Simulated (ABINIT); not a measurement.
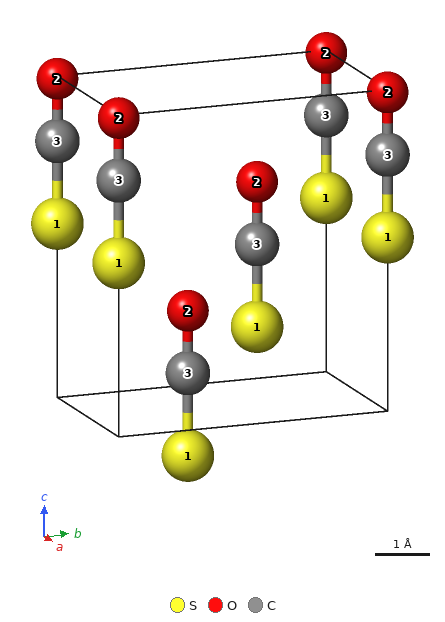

**Figure 1.** The structure as given in the input (ball-and-stick view of the cell 3 times as large as that of the calculation, set on its symmetry axes, seen slightly off an axis; atoms are numbered from 1 in the order of the input).

## Run report: CSO, oneshot calculation (part 1 of 4)

The run: oneshot calculation of CSO (3 atoms in the cell). Method and program: Kohn-Sham DFT of a periodic cell, LDA, PseudoDojo NC SR LDA v0.4.1 standard, no spin polarisation (ABINIT 10.8.3).

The structure derives from a Materials Project entry.

**Output**
```
.Version 10.8.3 of ABINIT
 DATASET    1 : space group R3 m (#160); Bravais hR (rhombohedral)
================================================================================
 Values of the parameters that define the memory need for DATASET  1.
     intxc =       0    ionmov =       0      iscf =       7    lmnmax =       6
     lnmax =       6     mgfft =      45  mpssoang =       3    mqgrid =    3001
     natom =       3  nloc_mem =       1    nspden =       1   nspinor =       1
    nsppol =       1      nsym =       6    n1xccc =    2501    ntypat =       3
    occopt =       1   xclevel =       1
       mpw =        5095          nfft =       91125          nkpt =          13
================================================================================
================================================================================

 DATASET    2 : space group R3 m (#160); Bravais hR (rhombohedral)
================================================================================
 Values of the parameters that define the memory need for DATASET  2.
     intxc =       0    ionmov =       0      iscf =      -2    lmnmax =       6
     lnmax =       6     mgfft =      45  mpssoang =       3    mqgrid =    3001
     natom =       3  nloc_mem =       1    nspden =       1   nspinor =       1
    nsppol =       1      nsym =       6    n1xccc =    2501    ntypat =       3
    occopt =       1   xclevel =       1
       mpw =        5095          nfft =       91125          nkpt =          13
================================================================================
================================================================================

 DATASET    3 : space group R3 m (#160); Bravais hR (rhombohedral)
================================================================================
 Values of the parameters that define the memory need for DATASET  3.
     intxc =       0    ionmov =       0      iscf =       7    lmnmax =       6
     lnmax =       6     mgfft =      45  mpssoang =       3    mqgrid =    3001
     natom =       3  nloc_mem =       1    nspden =       1   nspinor =       1
    nsppol =       1      nsym =       6    n1xccc =    2501    ntypat =       3
    occopt =       1   xclevel =       2
       mpw =        5095          nfft =       91125          nkpt =          13
================================================================================
================================================================================

--------------------------------------------------------------------------------
------------- Echo of variables that govern the present computation ------------
--------------------------------------------------------------------------------
 -outvars: echo values of preprocessed input variables --------
            acell      1.0000000000E+00  1.0000000000E+00  1.0000000000E+00 Bohr
              amu      3.20660000E+01  1.59994000E+01  1.20110000E+01
           diemac      6.00000000E+00
             ecut1     3.50000000E+01 Hartree
             ecut2     3.50000000E+01 Hartree
             ecut3     3.50000000E+01 Hartree
         ecutsigx1     0.00000000E+00 Hartree
         ecutsigx2     0.00000000E+00 Hartree
         ecutsigx3     3.50000000E+01 Hartree
          ecutwfn1     0.00000000E+00 Hartree
          ecutwfn2     0.00000000E+00 Hartree
          ecutwfn3     3.50000000E+01 Hartree
            fftgw1         21
            fftgw2         21
            fftgw3          1
           getden1          0
           getden2          1
           getden3          1
           getwfk1          0
           getwfk2          0
           getwfk3          2
        gwcalctyp1          0
        gwcalctyp2          0
        gwcalctyp3         15
       gw_qprange1          0
       gw_qprange2          0
       gw_qprange3        -12
             iscf1          7
             iscf2         -2
             iscf3          7
              ixc           7
        ixc_sigma1          1
        ixc_sigma2          1
        ixc_sigma3       -428
           jdtset        1    2    3
                       outvar_i_n : Printing only first  50 k-points.
         kptrlatt        4    0    0      0    4    0      0    0    4
          kptrlen      3.25663214E+01
            natom           3
            nband1          8
            nband2         20
            nband3         16
          nbandhf           8
           nbdbuf1          0
           nbdbuf2          4
           nbdbuf3          0
           ndtset           3
            ngfft          45      45      45
             nkpt          13
           nkpthf          64
          npwsigx1          0
          npwsigx2          0
          npwsigx3       5051
            nstep1         80
            nstep2        120
            nstep3         80
             nsym           6
           ntypat           3
        optdriver1          0
        optdriver2          0
        optdriver3          4
           prtden1          1
           prtden2          0
           prtden3          1
        prtebands           0
           prteig           0
            prtwf1          0
            prtwf2          1
            prtwf3          1
            rprim      6.2247371159E+00  3.5938536494E+00  3.8238978106E+00
                      -6.2247371159E+00  3.5938536494E+00  3.8238978106E+00
                       0.0000000000E+00 -7.1877072991E+00  3.8238978106E+00
          spgroup         160
           tolvrs1     1.00000000E-12
           tolvrs2     0.00000000E+00
           tolvrs3     0.00000000E+00
           tolwfr1     0.00000000E+00
           tolwfr2     1.00000000E-12
           tolwfr3     0.00000000E+00
            typat      1  2  3
          usefock1          0
          usefock2          0
          usefock3          1
           xangst      9.4883694107E-17 -8.5886093242E-11  3.2841965554E+00
                       4.6495105030E-16 -1.5740196007E-10  6.0189164873E+00
                      -3.2352904265E-16 -1.2663730983E-10  4.8425029110E+00
            xcart      1.7930419568E-16 -1.6230119425E-10  6.2062320334E+00
                       8.7863014701E-16 -2.9744659621E-10  1.1374103736E+01
                      -6.1138128438E-16 -2.3930983290E-10  9.1510042656E+00
             xred      5.4100400000E-01  5.4100400000E-01  5.4100400000E-01
                       9.9149300000E-01  9.9149300000E-01  9.9149300000E-01
                       7.9770300000E-01  7.9770300000E-01  7.9770300000E-01
            znucl       16.00000    8.00000    6.00000

================================================================================

 chkinp: Checking input parameters for consistency, jdtset=   1.

 chkinp: Checking input parameters for consistency, jdtset=   2.

 chkinp: Checking input parameters for consistency, jdtset=   3.

================================================================================
== DATASET  1 ==================================================================

--- !DatasetInfo
iteration_state: {dtset: 1, }
dimensions: {natom: 3, nkpt: 13, mband: 8, nsppol: 1, nspinor: 1, nspden: 1, mpw: 5095, }
cutoff_energies: {ecut:  35.0, pawecutdg:  -1.0, }
electrons: {nelect:   1.60000000E+01, charge:   0.00000000E+00, occopt:   1.00000000E+00, tsmear:   1.00000000E-02, }
meta: {optdriver: 0, ionmov: 0, optcell: 0, iscf: 7, paral_kgb: 0, }
...

 Exchange-correlation functional for the present dataset will be:
  LDA: Perdew-Wang 92 LSD fit to Ceperley-Alder data - ixc=7
  J.P.Perdew and Y.Wang, PRB 45, 13244 (1992)

 Real(R)+Recip(G) space primitive vectors, cartesian coordinates (Bohr,Bohr^-1):
 R(1)=  6.2247371  3.5938536  3.8238978  G(1)=  0.0803247  0.0463755  0.0871711
 R(2)= -6.2247371  3.5938536  3.8238978  G(2)= -0.0803247  0.0463755  0.0871711
 R(3)=  0.0000000 -7.1877073  3.8238978  G(3)=  0.0000000 -0.0927509  0.0871711
 Unit cell volume ucvol=  5.1326179E+02 bohr^3
 Angles (23,13,12)=  9.97359550E+01  9.97359550E+01  9.97359550E+01 degrees

 getcut: wavevector=  0.0000  0.0000  0.0000  ngfft=  45  45  45
         ecut(hartree)=     35.000   => boxcut(ratio)=   2.02972

--- Pseudopotential description ------------------------------------------------
- pspini: atom type   1  psp file is ./S.upf
  16.00000   6.00000  180309                  znucl, zion, pspdat
12 -1012 2 -1 1132                            pspcod,pspxc,lmax,lloc,mmax
     nproj     2     2     2

- pspini: atom type   2  psp file is ./O.upf
   8.00000   6.00000  201201                  znucl, zion, pspdat
12 -1012 2 -1 926                             pspcod,pspxc,lmax,lloc,mmax
     nproj     2     2     1

- pspini: atom type   3  psp file is ./C.upf
   6.00000   4.00000  180309                  znucl, zion, pspdat
12 -1012 1 -1 1234                            pspcod,pspxc,lmax,lloc,mmax
     nproj     2     2     0

   3.08369380E+02                                ecore*ucvol(ha*bohr**3)
--------------------------------------------------------------------------------

================================================================================

--- !BeginCycle
iteration_state: {dtset: 1, }
solver: {iscf: 7, nstep: 80, nline: 4, wfoptalg: 0, }
tolerances: {tolvrs: 1.00E-12, }
...

     iter   Etot(hartree)      deltaE(h)  residm     vres2
 ETOT  1  -33.439306145836    -3.344E+01 6.569E-02 1.475E+02
 ETOT  2  -33.528627083755    -8.932E-02 1.303E-04 1.210E+02
 ETOT  3  -33.546116284355    -1.749E-02 5.399E-04 8.463E+00
 ETOT  4  -33.547800934212    -1.685E-03 1.115E-04 8.569E+00
 ETOT  5  -33.549085861569    -1.285E-03 7.367E-05 3.534E+00
 ETOT  6  -33.549702811412    -6.169E-04 1.194E-05 6.925E-02
 ETOT  7  -33.549719967039    -1.716E-05 8.344E-07 8.150E-03
 ETOT  8  -33.549721405734    -1.439E-06 3.978E-08 4.572E-05
 ETOT  9  -33.549721422935    -1.720E-08 1.571E-09 2.127E-05
 ETOT 10  -33.549721424693    -1.758E-09 3.736E-11 8.318E-06
 ETOT 11  -33.549721425966    -1.273E-09 3.939E-11 7.834E-07
 ETOT 12  -33.549721426092    -1.266E-10 2.765E-12 2.144E-08
 ETOT 13  -33.549721426096    -3.823E-12 1.972E-13 2.538E-10
 ETOT 14  -33.549721426097    -8.953E-13 2.408E-15 2.704E-10
 ETOT 15  -33.549721426097     4.121E-13 1.022E-15 4.017E-12
 ETOT 16  -33.549721426097    -3.340E-13 5.016E-17 4.664E-13

 At SCF step   16       vres2   =  4.66E-13 < tolvrs=  1.00E-12 =>converged.

 Cartesian components of stress tensor (hartree/bohr^3)
  sigma(1 1)=  4.83515776E-05  sigma(3 2)=  3.18763134E-14
  sigma(2 2)=  4.83515776E-05  sigma(3 1)=  0.00000000E+00
  sigma(3 3)=  1.88461001E-04  sigma(2 1)=  0.00000000E+00

--- !ResultsGS
iteration_state: {dtset: 1, }
comment   : Summary of ground state results
lattice_vectors:
- [  6.2247371,   3.5938536,   3.8238978, ]
- [ -6.2247371,   3.5938536,   3.8238978, ]
- [  0.0000000,  -7.1877073,   3.8238978, ]
lattice_lengths: [   8.14158,    8.14158,    8.14158, ]
lattice_angles: [ 99.736,  99.736,  99.736, ] # degrees, (23, 13, 12)
lattice_volume:   5.1326179E+02
convergence: {deltae: -3.340E-13, res2:  4.664E-13, residm:  5.016E-17, diffor: null, }
etotal    :  -3.35497214E+01
entropy   :   0.00000000E+00
fermie    :  -1.09597878E-01
cartesian_stress_tensor: # hartree/bohr^3
- [  4.83515776E-05,   0.00000000E+00,   0.00000000E+00, ]
- [  0.00000000E+00,   4.83515776E-05,   3.18763134E-14, ]
- [  0.00000000E+00,   3.18763134E-14,   1.88461001E-04, ]
pressure_GPa:  -2.7966E+00
xred      :
- [  5.4100E-01,   5.4100E-01,   5.4100E-01,  S]
- [  9.9149E-01,   9.9149E-01,   9.9149E-01,  O]
- [  7.9770E-01,   7.9770E-01,   7.9770E-01,  C]
cartesian_forces: # hartree/bohr
- [  7.53727811E-20,   1.90112582E-19,   3.04410052E-03, ]
- [ -4.25004891E-20,  -6.49937645E-19,  -2.62247150E-02, ]
- [ -3.28722920E-20,   4.59825063E-19,   2.31806145E-02, ]
force_length_stats: {min:   3.04410052E-03, max:   2.62247150E-02, mean:   1.74831433E-02, }
...

 Integrated electronic density in atomic spheres:
 ------------------------------------------------
 Atom  Sphere_radius  Integrated_density
    1        2.00000          4.03880354
    2        2.00000          6.49674642
    3        2.00000          5.06511479
================================================================================

 ----iterations are completed or convergence reached----

 Mean square residual over all n,k,spin=   10.346E-18; max=  50.158E-18
 reduced coordinates (array xred) for    3 atoms
       0.541004000000      0.541004000000      0.541004000000
       0.991493000000      0.991493000000      0.991493000000
       0.797703000000      0.797703000000      0.797703000000
 rms dE/dt=  7.7565E-02; max dE/dt=  1.0028E-01; dE/dt below (all hartree)
    1      -0.011639448668     -0.011639448668     -0.011639448668
    2       0.100281510788      0.100281510788      0.100281510788
    3      -0.088639420210     -0.088639420210     -0.088639420210

 cartesian coordinates (angstrom) at end:
    1      0.00000000000000    -0.00000000008589     3.28419655541154
    2      0.00000000000000    -0.00000000015740     6.01891648733586
    3     -0.00000000000000    -0.00000000012664     4.84250291096082

 cartesian forces (hartree/bohr) at end:
    1      0.00000000000000     0.00000000000000     0.00304410051769
    2     -0.00000000000000    -0.00000000000000    -0.02622471496845
    3     -0.00000000000000     0.00000000000000     0.02318061445076
 frms,max,avg= 1.1711073E-02 2.6224715E-02   0.000E+00  0.000E+00 -2.303E-07 h/b

 cartesian forces (eV/Angstrom) at end:
    1      0.00000000000000     0.00000000000000     0.15653394233163
    2     -0.00000000000000    -0.00000000000000    -1.34852906356952
    3     -0.00000000000000     0.00000000000000     1.19199512123789
 frms,max,avg= 6.0220759E-01 1.3485291E+00   0.000E+00  0.000E+00 -1.184E-05 e/A
 length scales=  1.000000000000  1.000000000000  1.000000000000 bohr
              =  0.529177210544  0.529177210544  0.529177210544 angstroms
 Fermi (or HOMO) energy (hartree) =  -0.10960   Average Vxc (hartree)=  -0.26828
 Eigenvalues (hartree) for nkpt=  13  k points:
 kpt#   1, nband=  8, wtk=  0.01563, kpt=  0.0000  0.0000  0.0000 (reduced coord)
  -0.87629   -0.59794   -0.34202   -0.26255   -0.26255   -0.25820   -0.11473   -0.11473
 prteigrs : prtvol=0 or 1, do not print more k-points.

--- !EnergyTerms
iteration_state     : {dtset: 1, }
comment             : Components of total free energy in Hartree
kinetic             :  1.87516666133497E+01
hartree             :  1.30098076249204E+01
xc                  : -9.22256642010448E+00
Ewald energy        : -1.59862173167859E+01
psp_core            :  6.00803309919450E-01
local_psp           : -3.93551688127804E+01
non_local_psp       : -1.34804642461568E+00
total_energy        : -3.35497214260969E+01
total_energy_eV     : -9.12934428170586E+02
band_energy         : -5.70597142270259E+00
...

 Cartesian components of stress tensor (hartree/bohr^3)
  sigma(1 1)=  4.83515776E-05  sigma(3 2)=  3.18763134E-14
  sigma(2 2)=  4.83515776E-05  sigma(3 1)=  0.00000000E+00
  sigma(3 3)=  1.88461001E-04  sigma(2 1)=  0.00000000E+00

-Cartesian components of stress tensor (GPa)         [Pressure= -2.7966E+00 GPa]
- sigma(1 1)=  1.42255253E+00  sigma(3 2)=  9.37833518E-10
- sigma(2 2)=  1.42255253E+00  sigma(3 1)=  0.00000000E+00
- sigma(3 3)=  5.54471408E+00  sigma(2 1)=  0.00000000E+00

================================================================================
== DATASET  2 ==================================================================

--- !DatasetInfo
iteration_state: {dtset: 2, }
dimensions: {natom: 3, nkpt: 13, mband: 20, nsppol: 1, nspinor: 1, nspden: 1, mpw: 5095, }
cutoff_energies: {ecut:  35.0, pawecutdg:  -1.0, }
electrons: {nelect:   1.60000000E+01, charge:   0.00000000E+00, occopt:   1.00000000E+00, tsmear:   1.00000000E-02, }
meta: {optdriver: 0, ionmov: 0, optcell: 0, iscf: -2, paral_kgb: 0, }
...

 mkfilename : getden/=0, take file _DEN from output of DATASET   1.

 Exchange-correlation functional for the present dataset will be:
  LDA: Perdew-Wang 92 LSD fit to Ceperley-Alder data - ixc=7
  J.P.Perdew and Y.Wang, PRB 45, 13244 (1992)

 Real(R)+Recip(G) space primitive vectors, cartesian coordinates (Bohr,Bohr^-1):
 R(1)=  6.2247371  3.5938536  3.8238978  G(1)=  0.0803247  0.0463755  0.0871711
 R(2)= -6.2247371  3.5938536  3.8238978  G(2)= -0.0803247  0.0463755  0.0871711
 R(3)=  0.0000000 -7.1877073  3.8238978  G(3)=  0.0000000 -0.0927509  0.0871711
 Unit cell volume ucvol=  5.1326179E+02 bohr^3
 Angles (23,13,12)=  9.97359550E+01  9.97359550E+01  9.97359550E+01 degrees

 getcut: wavevector=  0.0000  0.0000  0.0000  ngfft=  45  45  45
         ecut(hartree)=     35.000   => boxcut(ratio)=   2.02972
--------------------------------------------------------------------------------

================================================================================
 Non-SCF case, kpt    1 (  0.00000  0.00000  0.00000), residuals and eigenvalues=
  8.47E-13  6.59E-13  7.26E-13  9.26E-13  5.23E-13  9.99E-13  7.47E-13  2.97E-13
  5.62E-13  3.58E-13  8.20E-13  8.19E-13  3.12E-13  4.38E-13  8.56E-13  6.38E-13
  3.44E-11  1.91E-11  4.83E-10  5.61E-08
 -8.7629E-01 -5.9794E-01 -3.4202E-01 -2.6255E-01 -2.6255E-01 -2.5820E-01
 -1.1473E-01 -1.1473E-01  6.8827E-02  6.8827E-02  8.5564E-02  2.0272E-01
  3.1120E-01  3.1120E-01  3.6284E-01  3.6284E-01  4.2759E-01  4.2759E-01
  4.3471E-01  4.8001E-01
 prteigrs : prtvol=0 or 1, do not print more k-points.
```

Time and hardware: a run of the ABINIT calculation behind this (3 atoms in its input) took 39 s on 4 MPI ranks of Arm Neoverse V1. Launch command: `mpirun --bind-to none -np 4 abinit run.abi > log 2>&1`. The host was shared with other jobs.
